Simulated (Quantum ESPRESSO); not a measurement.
# SrHfN₂: electron bands

SrHfN₂ in the trigonal space group R3̄m; a = 3.357 Å and c = 17.766 Å. These bands were calculated in Quantum ESPRESSO with the LDA functional (a plane-wave cutoff of 980 eV). Dots are the computed points. Zero is the top of the valence band.

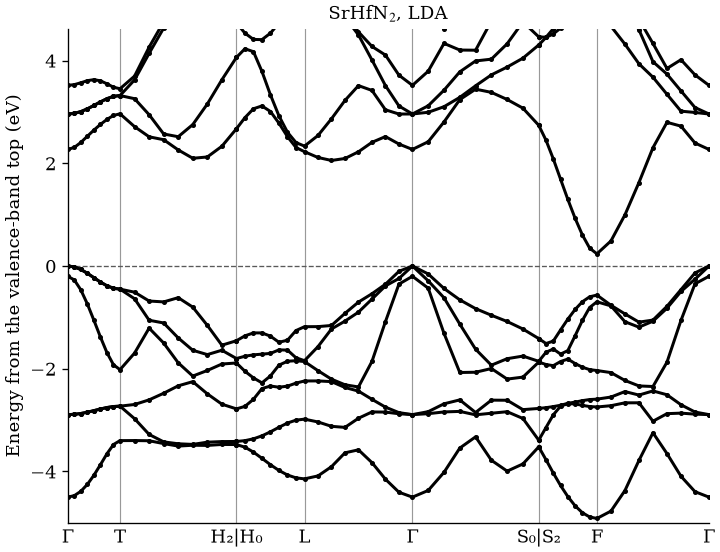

## Questions

1. Where on the path does the valence band peak?
2. Where is the bottom of the conduction band?
3. Is the gap on this path direct, and how large is it?

## Answers

1. At Γ.
2. At F.
3. Indirect, 0.24 eV; the smallest vertical gap is 0.80 eV.

The run leaves out spin–orbit coupling, which for Hf splits and shifts bands noticeably. The run says nothing on whether this crystal structure is the stable one.

Measured cost of this study's runs, whether or not they are used above (Quantum ESPRESSO's pw.x, LDA, SrHfN2, 4 atoms, cutoff 72 Ry), all on 4 MPI ranks of Arm Neoverse V2, shared host:

| run | k-mesh | wall time |
| --- | --- | --- |
| SCF | 8×8×8 | 52 s |
| bands at fixed density | – | 14 s |

Each time is that of one step. Some steps read the files of earlier runs, which need not all be listed here.

[This study's Quantum ESPRESSO runs used version 7.5.]
